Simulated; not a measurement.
# Which axis? Three views of Tl₅Te₃

Tl₅Te₃ (space group I4/mcm, No. 140); a = 8.652 Å and c = 12.562 Å. Cell and atoms were relaxed with LDA.

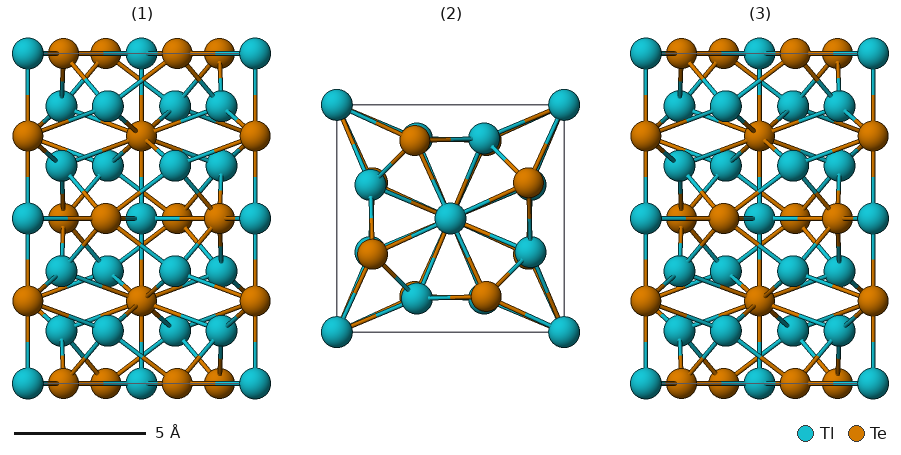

**Which panel looks down c?** Panel (2). Down c the outline of a tetragonal cell is a square, 8.65 Å on a side. The other two show rectangles of 8.65 by 12.56 Å.

Atoms that lie behind one another merge in such a view: the 53 balls drawn show at 43 places down a, 43 places down b and 13 places down c.

The structure is taken as given: this run doesn't tell whether it is the form that the compound takes at room conditions.

Cost of the run (cell relaxation, LDA, Tl5Te3, 16 atoms, k-mesh 6×6×6, cutoff 420 eV): 2.7 min of wall time on 4 threads of Arm Neoverse V2, shared host.
